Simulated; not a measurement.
# Lattice vibrations of ScAg along high-symmetry lines

ScAg, cubic, space group Pm3̄m (No. 221), a = 3.382 Å. The plot shows phonons computed with PBEsol by density-functional perturbation theory on 4 × 4 × 4 wavevectors, at the computed lattice constants. Acoustic and optical branches have colours of their own. The density of states beside it is slightly smoothed.

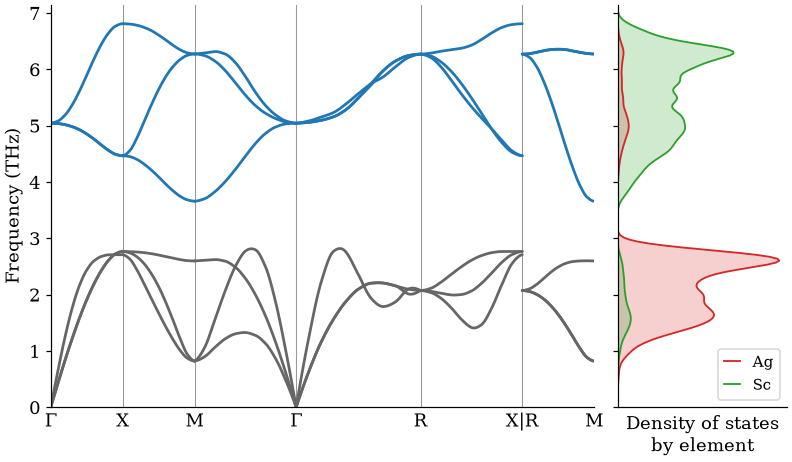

The primitive cell holds two atoms, which makes six branches: three acoustic ones and three optical ones. A gap from 2.79 to 3.66 THz parts the acoustic from the optical branches. Ag has most of the kinetic energy under the gap (about 90 %), Sc over it (about 90 %). The density of states peaks near 2.61 THz; half of all modes lie below 2.79 THz. The slopes of the acoustic branches next to Γ give speeds of sound towards X of 2.9 km/s for the two transverse waves and 4.4 km/s for the longitudinal one. The zero-point energy comes to 23.5 meV per atom.

Measured cost: 4.2 min on 4 threads of Arm Neoverse V2, shared host (DFPT phonons, PBEsol, ScAg, 2 atoms, k-mesh 12×12×12, cutoff 420 eV, q-mesh 4×4×4).
